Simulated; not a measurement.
System: NiO, space group Fm-3m.

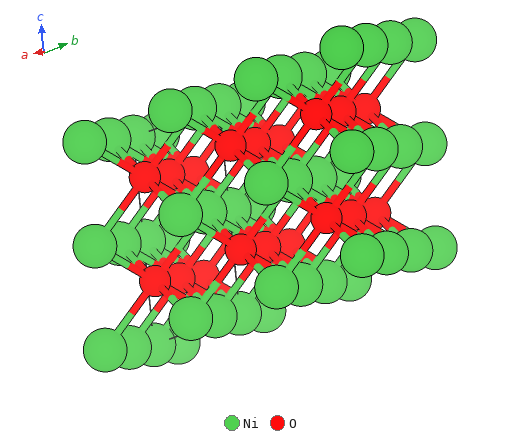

The structure (nickel green, oxygen red). Bonds to atoms that aren't drawn are left out. 3×3×1 cells are drawn. Some periodic images of atoms are drawn too.

```xyz
4
Lattice="0.0000 2.0859 2.0859 2.0859 0.0000 2.0859 4.1718 4.1718 0.0000" Properties=species:S:1:pos:R:3 pbc="T T T"
Ni    0.0000    0.0000    0.0000
Ni    2.0859    2.0859    0.0000
O     2.0859    2.0859    2.0859
O     4.1718    4.1718    2.0859
```

Computed with an electronic-structure code: PBEsol with U = 6 eV on Ni d; plane-wave spin-polarised DFT, collinear, default PAW files, self-consistent single point. Settings: cutoff 420 eV, 12×12×6 k-mesh, Fermi-Dirac occupations, smearing width 0.1 eV, search for lower states off, initial order antiferro q=(0,0,1/2) +-, supercell matrix ([1, 0, 0], [0, 1, 0], [0, 0, 2]), start orbitals matrices of the lowest run so far, PAW set soft 2, starting moments 2 -2 0 0 μB. Functional: PBEsol with U = 6 eV on Ni d. The cell is a database entry; whether it is the phase that this substance takes at low temperature was not checked, so the results belong to this structure alone. The program's own search for lower states was off in the run that this rests on.

Q: Give the site moment at this level of theory.

Opposed moments of equal size cancel, so the cell has no net moment. Symmetry leaves 2 kinds of site among the 4 atoms, and equivalent atoms carry values of equal size. Of the site moment by atom, the largest in size is 1.64 μB, on Ni1.

Site moment by atom:

```csv
atom,site moment (μB)
Ni1,1.64
Ni2,-1.64
O3,0.00
O4,0.00
```

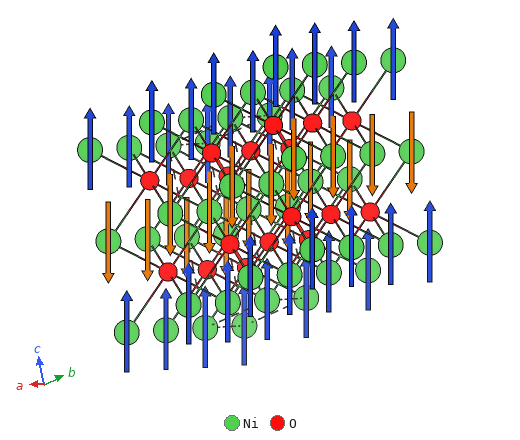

Site moment as arrows, the longest 1.64 μB. Up and down stand for the sign. Arrows give size and sign along the axis of quantisation, drawn up and down the page. The two directions have two colours.

The run (SCF, PBEsol+U, spin-polarised, NiO, 4 atoms, k-mesh 12×12×6, cutoff 420 eV) took 3.4 s on 4 threads of Arm Neoverse V1, shared host.

[Logs and program files are shortened in this print: banners, set-up blocks, solver, clock and traceback lines can be left out without a mark of their own.]

[Logs are printed without paths, hosts, clocks, repeated set-up lines and the standing remarks that a program may print on its own settings, such as how far it seeks lower states.]

[Hosts, paths, dates, database ids (printed as entryN), source tags and the programs' standing remarks are cut or masked in the printed files.]

[Where a cell is said to come from a database of computed structures, the database is the Materials Project.]
